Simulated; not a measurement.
# From density of states to photoemission: TlClO₃

TlClO₃ in the trigonal space group R3m; a = 6.116 Å and c = 8.726 Å. Computed with LDA (a plane-wave cutoff of 420 eV and 6 × 6 × 6 k-points); the density of states was taken on 10 × 10 × 10 k-points. Each shell's density of states is weighted with its atomic cross section and its angular factor (unpolarised light, analyser at 60°) and broadened (Gaussian of 0.6 eV, Lorentzian of 0.2 eV growing by 0.03 eV per eV of depth).

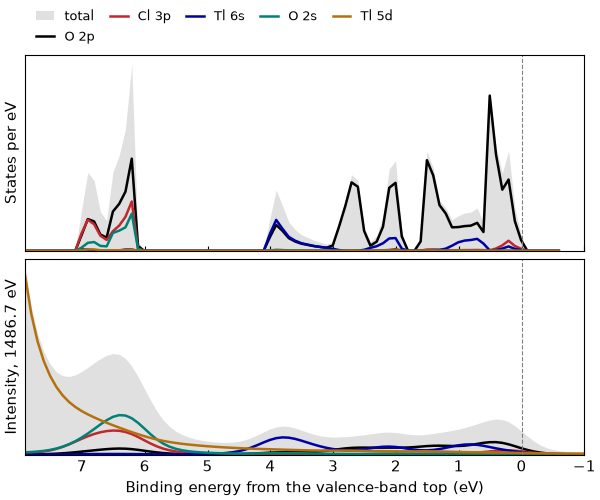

Of the filled states in the plot 68 % are O 2p, but they give 20 % of the intensity that these states yield at 1486.7 eV, since their cross section per electron is small. In the plot the spectrum peaks at 0.4 eV (a mix, O 2p first with 36 %), 3.8 eV (Tl 6s, 61 %) and 6.5 eV (a mix, O 2s first with 38 %). Other strong lines lie outside the plot: Tl 5d at 8.8 eV and O 2s at 18.6 eV. Measured levels of such inner shells lie deeper. Spin–orbit coupling, left out here, splits the Tl 5d line. With the lifetime broadening chosen here, their tails reach into the plot and count in the shares.

Measured spectra hold satellites and a background too, and their peaks are shifted by self-energy effects. Spin–orbit coupling is left out. It splits the 6p states of Tl by over 1 eV, so the real states there look different. The Tl 5d level splits in two as well. The run says nothing on whether this crystal structure is the stable one.

The run (SCF, bands and DOS, LDA, TlClO3, 5 atoms, k-mesh 6×6×6, cutoff 420 eV, dense mesh 10×10×10) took 25 s on 2 threads of Arm Neoverse V1, shared host.
